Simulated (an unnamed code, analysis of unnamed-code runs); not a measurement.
## Formation energy and levels of the hydrogen interstitial H_i (bond centre, by O) in Na2WO4 (Fd-3m)

Aim: at which Fermi levels does H_i (bond centre, by O) in Na2WO4 (Fd-3m) change its charge? The model is a cell of 56 host atoms with 1 H put in.

Method: place-levels on PBEsol runs: charge-transition levels and formation energies with image-charge correction and potential alignment at the atomic sites, in the unnamed code.

## (1) The starting structure

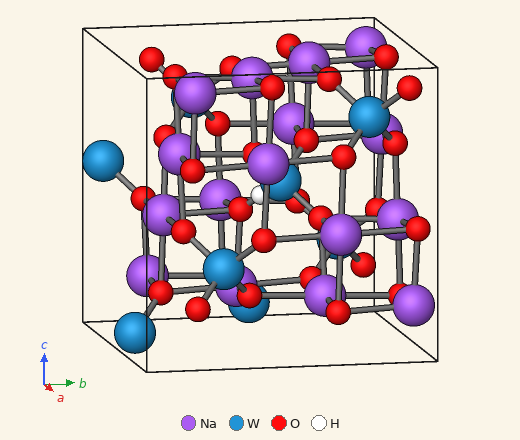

Start, viewed slightly off an axis; sodium purple, tungsten blue, oxygen red, hydrogen white.

The cell holds 57 atoms: 16 Na, 8 W, 32 O and 1 H. Cell: a = 9.109 Å, b = 9.109 Å, c = 9.109 Å, α = 90.0°, β = 90.0°, γ = 90.0°. It derives from Na2WO4 (space group Fd-3m). Nearest the centre at fractional (0.443, 0.443, 0.443): H57 at 0.00 Å, O53 at 0.89 Å, W24 at 0.90 Å, O52 at 2.25 Å, O47 at 2.25 Å, O42 at 2.25 Å, Na9 at 3.03 Å, Na1 at 3.03 Å.

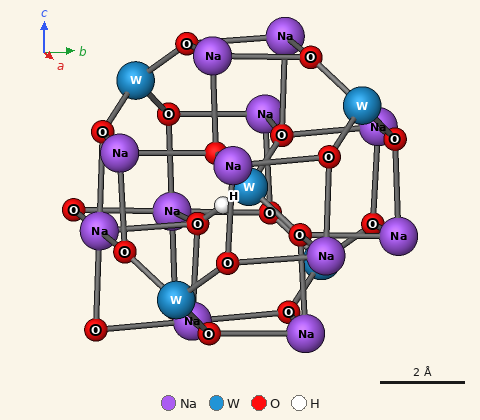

The atoms within 5 Å of the centre.

The host's dielectric constants go in as inputs: 2.87 for the electrons alone, 6.09 with the ions, from a response run on this crystal (DFPT, PBEsol) at that run's own cell.

The cell's shortest repeat is 9.1 Å.

## (2) The runs of each charge state

A transition level is the Fermi level at which two charge states cost the same, so each charge needs its own total energy, at its own relaxed structure.

Each atom starts 0.05 Å or so off its site in a random direction: a symmetric start keeps its symmetry, and would miss off-centre moves and Jahn–Teller distortions. Forces are taken at the zone centre alone. The cell holds 1 electron fewer than the neutral one, with a uniform background that keeps it neutral on the whole.

The sampling was tested on the host first: at the k-points planned (1x1x1 Gamma-centred) its energy lies 0.003 eV an atom from the dense-mesh value, under the bound of 0.02 eV set for this test; that bounds the host's error, not the defect's.

One state's input; the others differ in charge, spin, start and seed, and in occupations where the table says so.

qp1.relax_smeared/input.yaml

```yaml
crystal:
  lattice:
    - [9.1091061, 0.0, 0.0]
    - [0.0, 9.1091061, 0.0]
    - [0.0, 0.0, 9.1091061]
  atoms:
    - { symbol: Na, position: [0.125, 0.375, 0.375] }
    - { symbol: Na, position: [0.125, 0.875, 0.875] }
[... 2 atom lines left out ...]
    - { symbol: Na, position: [0.375, 0.125, 0.375] }
[... 3 atom lines left out ...]
    - { symbol: Na, position: [0.375, 0.375, 0.125] }
[... 4 atom lines left out ...]
    - { symbol: Na, position: [0.125, 0.625, 0.625] }
    - { symbol: Na, position: [0.625, 0.125, 0.625] }
    - { symbol: Na, position: [0.625, 0.625, 0.125] }
    - { symbol: W, position: [0.25, 0.25, 0.75] }
    - { symbol: W, position: [0.25, 0.75, 0.25] }
[... 5 atom lines left out ...]
    - { symbol: W, position: [0.5, 0.5, 0.5] }
    - { symbol: O, position: [0.36328797, 0.13671203, 0.63671203] }
    - { symbol: O, position: [0.36328797, 0.63671203, 0.13671203] }
[... 2 atom lines left out ...]
    - { symbol: O, position: [0.13671203, 0.36328797, 0.63671203] }
[... 1 atom line left out ...]
    - { symbol: O, position: [0.63671203, 0.36328797, 0.13671203] }
[... 2 atom lines left out ...]
    - { symbol: O, position: [0.13671203, 0.63671203, 0.36328797] }
    - { symbol: O, position: [0.63671203, 0.13671203, 0.36328797] }
[... 6 atom lines left out ...]
    - { symbol: O, position: [0.38671203, 0.61328797, 0.61328797] }
[... 4 atom lines left out ...]
    - { symbol: O, position: [0.61328797, 0.38671203, 0.61328797] }
[... 4 atom lines left out ...]
    - { symbol: O, position: [0.61328797, 0.61328797, 0.38671203] }
    - { symbol: O, position: [0.38671203, 0.38671203, 0.38671203] }
[... 3 atom lines left out ...]
    - { symbol: H, position: [0.442943, 0.442943, 0.442943] }
  host:
    repeats: [1, 1, 1]
    atoms:
      - { symbol: Na, position: [0.125, 0.375, 0.375] }
      - { symbol: Na, position: [0.125, 0.875, 0.875] }
      # ... 54 more atoms of the perfect host
total_charge: 1
basis:
  ecutwfc: 420
  xc_grid: 2
hamiltonian:
  xc: pbesol
kpoints:
  mp_grid: { grid: [1, 1, 1] }
scf:
  occupations: { method: fermi_dirac, width: 0.01 }
  max_iter: 100
output:
  forces: true
  charged_corrections:
    epsilon: 2.87
    static_epsilon: 6.09
    defect_position: [0.442943, 0.442943, 0.442943]
relax:
  f_tol: 0.01
  max_steps: 80
  random_displacement: { amplitude: 0.05, seed: 2722 }
checkpoint:
  write: "../qp1.relax_smeared.run"
  compress: false
  write_wavefunctions: true
  write_every: 100000
```

Launch:

```console
$ dft run input.yaml --threads 4 --pin off --max-ram 7536MiB --backend cpu --events-out ev --progress --plain --runs-dir out
```

The run of this state that the levels use, under PBEsol:

qp1.point/input.yaml

```yaml
crystal:
  checkpoint: "../qp1.relax_smeared.run"
  host: checkpoint
total_charge: 1
basis:
  ecutwfc: 420
  xc_grid: 2
hamiltonian:
  xc: pbesol
kpoints:
  mp_grid: { grid: [1, 1, 1] }
scf:
  occupations: { method: fermi_dirac, width: 0.01 }
  max_iter: 100
output:
  forces: true
  eigenvalues: true
  charged_corrections:
    epsilon: 2.87
    static_epsilon: 6.09
    defect_position: [0.442943, 0.442943, 0.442943]
  eigenstates: { localisation: true }
  populations: true
  band_densities: [{ bands: [v1, v1] }, { bands: [c1, c1] }]
  write_density: true
  write_potential: true
  volumetric_format: npy
checkpoint:
  read: "../qp1.relax_smeared.run"
  write: "../qp1.point.run"
  compress: false
  write_wavefunctions: false
  write_every: 100000
```

Relaxations under PBEsol at the zone centre alone; times on 4 threads of Arm Neoverse V2, shared host:

| charge | moment (μB) | occupations | outcome | steps | largest displacement against the far atoms (Å) | time |
| --- | --- | --- | --- | --- | --- | --- |
| 0 | 1 | fermi-dirac | converged | 18 | 1.61 | 2.4 min |
| +1 | 0 | fermi-dirac | converged | 17 | 1.69 | 59 s |

Single points under PBEsol at the zone centre alone; times on 4 threads of Arm Neoverse V2, shared host:

| charge | moment (μB) | occupations | outcome | time |
| --- | --- | --- | --- | --- |
| 0 | 1 | fermi-dirac | converged | 13 s |
| +1 | 0 | fermi-dirac | converged | 3.3 s |

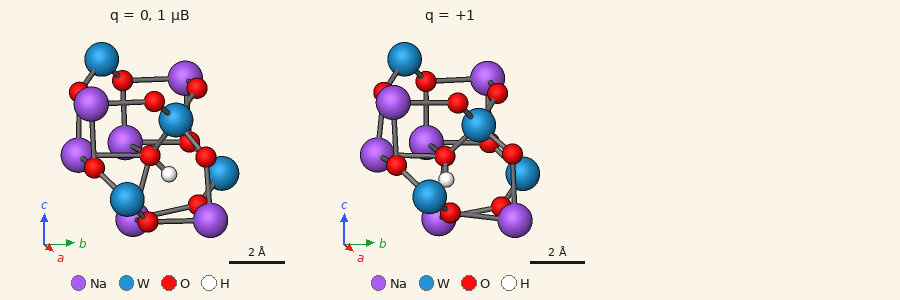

The structures near the centre after relaxation with PBEsol, by charge.

Distances (Å) from H57 to the nearest atoms after relaxation with PBEsol:

| charge | moment (μB) | 1. | 2. | 3. | 4. | 5. | 6. |
| --- | --- | --- | --- | --- | --- | --- | --- |
| 0 | 1 | O 1.01 | O 1.74 | Na 2.14 | O 2.36 | W 2.42 | W 2.68 |
| +1 | 0 | O 1.06 | O 1.51 | Na 2.17 | W 2.37 | W 2.56 | O 2.69 |

## (3) Levels against the band edges, PBEsol

A charged cell interacts with its images and the background, and its potential has another zero than the host's. place-levels removes the first by a point-charge model, screened by the static dielectric constant since the ions have relaxed around the charge, and the second by comparing potentials at atoms far from the defect.

The host is a run of the defect-free crystal in the same cutoffs, grids and k-points, so that basis and sampling errors cancel in part in the differences. Its band edges come from a run of the primitive cell that searches the zone for them. Chemical potentials are energies per atom of H (H2 molecule), run with the same functional and cutoff.

levels.point.yaml

```yaml
host:
  run: host.point.run
  levels_from: { run: edges.point.run }
states: [q0_M1.point.run, qp1.point.run]
geometry_from:
  q0_M1.point.run: q0_M1.relax_smeared.run
  qp1.point.run: qp1.relax_smeared.run
  host.point.run: host.relax.run
chemical_potentials:
  H:
    energy: -15.609288
    dataset: "<sha256 of the dataset>"
epsilon: 2.87
static_epsilon: 6.09
vertical:
  - { from: qp1.point.run, to: qp1.point_neutral.run }
```

Launch:

```console
$ dft place-levels levels.point.yaml -- --threads 4 --pin off --max-ram 7536MiB
```

Numbers of over 12 decimals in the logs are rounded to 6 here.

The program printed:

```text
[... repeated set-up lines and file paths are left out, and long positions are rounded to six places ...]
(+1/0) 3.735 eV above the valence edge, 1.244 eV under the conduction edge
formation energy of charge +1: -1.931 eV with the Fermi level at the valence edge
formation energy of charge 0: +1.804 eV with the Fermi level at the valence edge
vertical +1 to 0: no energy, since no alignment is typed
  the change from vertical[0].from (qp1.point.run) to vertical[0].to (qp1.point_neutral.run): by its spins about the atoms it stands at 0.543 0.451 0.418, with an rms radius of about 3.3 Å (1.8 2.0 2.0 Å across the planes of the cell's vectors); [...]
  edges by pbesol of host.levels_from (edges.point.run), its mesh sampled to repeats of 32.21 Å (the valence edge -0.005 eV and the conduction edge -0.003 eV from those of the host's own run), gap 4.979 eV; the host is sampled to repeats of 9.11 Å
  the defect's cells are sampled to repeats of 9.11 Å, like sampling
  charge +1: -123674.9456 eV with its correction of +0.359 eV, at epsilon 6.09, aligned at sites: -0.0094 eV, mean over 24 atomic sites at or beyond 4.55 Å from the defect at [0.4429, 0.4429, 0.4429], with -0.006978 for the charge's moments and without [...]
  charge 0: +0.000 eV for its dipole among its images, +0.010 omitted
  of states[1] (qp1.point.run): it parts from the run at its places by a charge that spreads by about 2 Å along one vector (1.6 Å or more is wide), by the spins about the atoms, where the cell does not tell a trapped carrier from a band state. [...]
  of states[0] (q0_M1.point.run): its only k-point is the zone centre, where a defect's energies can be off by tenths of an eV or more: see "From the zone centre to a mesh" in the quickstart; [...]
  of vertical[0].from (qp1.point.run): its only k-point is the zone centre, where a defect's energies can be off by tenths of an eV or more: see "From the zone centre to a mesh" in the quickstart; [...]
  of vertical[0].to (qp1.point_neutral.run): its only k-point is the zone centre, where a defect's energies can be off by tenths of an eV or more: see "From the zone centre to a mesh" in the quickstart; [...]
```

Wall time 0.18 s (4 threads of Arm Neoverse V2, shared host).

Levels between the charges placed, in eV above the valence top:

|  | gap (eV) | (+1/0) |
| --- | --- | --- |
| PBEsol | 4.98 | 3.73 |

Corrections by state:

| charge | moment (μB) | image terms and alignment (eV) | band filling (eV) | ε used | over the lowest of its charge, as the program ranks them, band filling apart (eV) |
| --- | --- | --- | --- | --- | --- |
| +1 | 0.0 | 0.359 | - | 6.09 | 0.000 |
| 0 | 1.0 | 0.000 | - | - | 0.000 |

The charged structures listed were also run neutral, and place-levels reads from each pair, by the potential or the spins, how wide the charge is by which they differ; that can be the carrier of either run.

| charge | rms radius (Å) | spread where it is widest against the cell (Å) | wide from (Å) | reading |
| --- | --- | --- | --- | --- |
| +1 | 3.3 | 1.95 | 1.58 | wide |

The neutral runs of these pairs need not share the spin of the lowest neutral state, and very wide values only mean spread over the cell.

From the program's caveats on the states, each cut to its opening words:

- charge +1: it parts from the run at its places by a charge that spreads by about 2 Å along one vector (1.6 Å or more is wide), by the spins about the atoms, where the [...]
- charge +1, 0 (1 μB): its only k-point is the zone centre, where a defect's energies can be off by tenths of an eV or more
- charge +1: its alignment with the host at atomic sites is doubtful: the mean over the far sites moves by +0.0840 eV from their farther parts to their nearer, more than [...]
- charge +1: its displacements don't fall off away from the defect: farther atoms stand 0.045 Å off the host's places
- charge 0 (1 μB): its displacements don't fall off away from the defect: farther atoms stand 0.032 Å off the host's places
- charge 0 (1 μB): flagged: stability check not made

Chemical potentials of the elements' reference phases, run alike. Formation energy by charge state (elemental references; gap 4.98 eV):

| charge | at valence top (eV) | at conduction bottom (eV) | correction included (eV) |
| --- | --- | --- | --- |
| +1 | -1.93 | 3.05 | 0.36 |
| 0 | 1.80 | 1.80 | 0.00 |

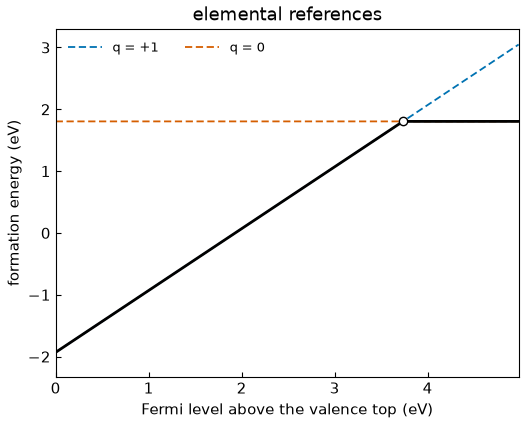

Formation energy against Fermi level; the thick line follows the lowest charge state and circles mark the transition levels.

## (4) Outcome

```
gap of the host                                                             : 4.98 eV (PBEsol)
level (plus 1/0)                                                            : 3.73 eV above the valence top
lowest of the charges placed, just above the valence top (0.02 eV)          : +1
lowest of the charges placed, just below the conduction bottom (0.02 eV)    : 0
lowest formation energy at mid-gap of the charges run, elemental references : 0.56 eV
```

In words: Of the charges placed (0 and +1), the lowest changes at 3.73 eV (+1/0) above the valence top, in a gap of 4.98 eV. Charges above +1 and below 0 were not placed, so these runs say nothing of levels that involve them. States placed: +1 at 0 μB; 0 at 1 μB. Other spin states or structures, where not listed, weren't placed. At charge 0 and +1 the atom put in ends up to 1.7 Å from its starting place, so the name tells the start alone and the levels can join different sites. H is taken at its element; compounds, which aren't counted here, bound the chemical potentials and would shift these formation energies. The program doubts the alignment of potentials for at least one state, a sign that the cell is small. Limits: sampling at the zone centre alone can move energies of charged and open-shell states by tenths of an eV or more in cells of this size; PBEsol makes the gap too small and tends to spread out bound carriers; where a gas molecule sets a chemical potential or the host's formation energy, its binding is uncorrected; spin–orbit coupling, which can matter with heavy atoms, is left out.

[Logs are printed without paths, hosts, clocks, repeated set-up lines and the standing remarks that a program may print on its own settings, such as how far it seeks lower states.]

[Hosts, paths, dates, database ids (printed as entryN), source tags and the programs' standing remarks are cut or masked in the printed files.]

[Where a table of states has a column of steps, it counts the stored structures, which are thinned; the runs took as many ionic steps or more.]

[A defect's name tells the site on which it was built; relaxed atoms can leave that site.]

[For some hosts the program warned that the k-mesh of the response run may be too coarse for force constants and the static dielectric constant; such warnings are not shown here.]
